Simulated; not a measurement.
In doubt: masses and optical values from hybrid runs of this build are listed as unsure (in some of the runs), which bears on the screening that GW takes from such a start.

The crystal is Si3N4 (Fd-3m).

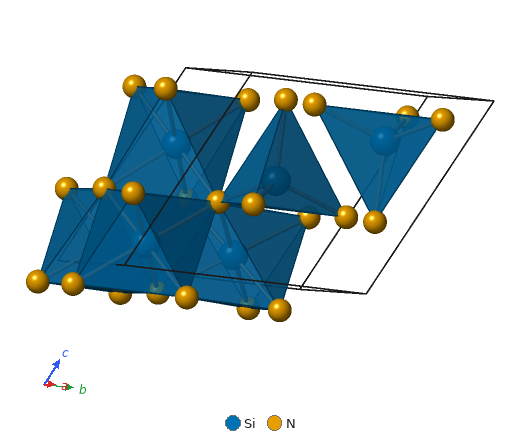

The structure (silicon blue, nitrogen orange). Some periodic images of atoms are drawn too.

Symmetry: Fd-3m, No. 227, cubic system. Conventional cell: a = 7.787 Å, b = 7.787 Å, c = 7.787 Å, α = 90.00°, β = 90.00°, γ = 90.00°. Si has 6 N at 1.89 Å nearest. Nearest to Si lie 4 N at 1.79 Å. Nearest to N lie 4 Si at 1.79 to 1.89 Å. Farther neighbours and most contacts between anions are not listed.

```xyz
14
Lattice="0.0000 3.8937 3.8937 3.8937 0.0000 3.8937 3.8937 3.8937 0.0000" Properties=species:S:1:pos:R:3 pbc="T T T"
Si    2.9203    2.9203    0.9734
Si    2.9203    0.9734    2.9203
Si    0.9734    2.9203    2.9203
Si    0.9734    0.9734    0.9734
Si    5.8406    5.8406    5.8406
Si    3.8937    3.8937    3.8937
N     2.8624    2.8624    2.8624
N     6.8719    4.8092    4.8092
N     4.8092    4.8092    6.8719
N     4.8092    6.8719    4.8092
N     4.9251    4.9251    2.8624
N     4.9251    2.8624    4.9251
N     6.8719    6.8719    6.8719
N     2.8624    4.9251    4.9251
```

The cell and positions are those that the Materials Project relaxed with its own functionals (PBE, PBE+U or r2SCAN), kept fixed. This is not the form that Si3N4 usually takes at ambient conditions. PAW set soft_2, made with PBE.

Gaps computed with an electronic-structure code without a self-energy: HSE06 4.65 eV, r2SCAN 3.93 eV and PBE0 5.40 eV.

Question: What gap should G0W0 on HSE06 give (4×4×4 mesh, 252 empty bands, screening to 96 eV, default PAW files)?

About 5.03 eV: on its mesh the run moves the gap from 4.68 eV by +0.37 eV, and the mesh misses the edges by 0.03 eV. Among the scalar-relativistic levels given, PBE0 is nearest (+0.37 eV). Bands and cutoff are finite, so the gap is not at the basis limit. The miss can reach some tenths of an eV and take either sign; the mesh is an error of its own.

Wall times in the study that this comes from, which may hold more runs than are used here (Si3N4, 14 atoms), all on 1 × NVIDIA GB200 (shared by up to 2 runs) with 24 threads of Arm Neoverse V2, shared host:

| run | level | k-mesh | cutoff | empty bands | screening cutoff | frequencies | wall time |
| --- | --- | --- | --- | --- | --- | --- | --- |
| SCF and bands | HSE06 | 4×4×4 | 420 eV | – | – | – | 5.5 s |
| SCF and bands | r2SCAN | 6×6×6 | 500 eV | – | – | – | 1.5 s |
| G0W0 | HSE06 | 4×4×4 | 420 eV | 252 | 96 eV | contour deformation | 11 s |
| SCF and bands | PBE0 | 4×4×4 | 420 eV | – | – | – | 5.4 s |

[Paths, hosts, dates, memory and timing lines, banners, echoed tables and standing remarks are left out of the program output.]

[Logs are printed without paths, hosts, clocks, repeated set-up lines and the standing remarks that a program may print on its own settings, such as how far it seeks lower states.]

[Runs of the session that timed out or met a known fault of the program may be left out.]

[Cells called generated may have been cut or substituted from an entry of the Crystallography Open Database or the Materials Project.]

[Hosts, paths, dates, database ids (printed as entryN), source tags and the programs' standing remarks are cut or masked in the printed files.]
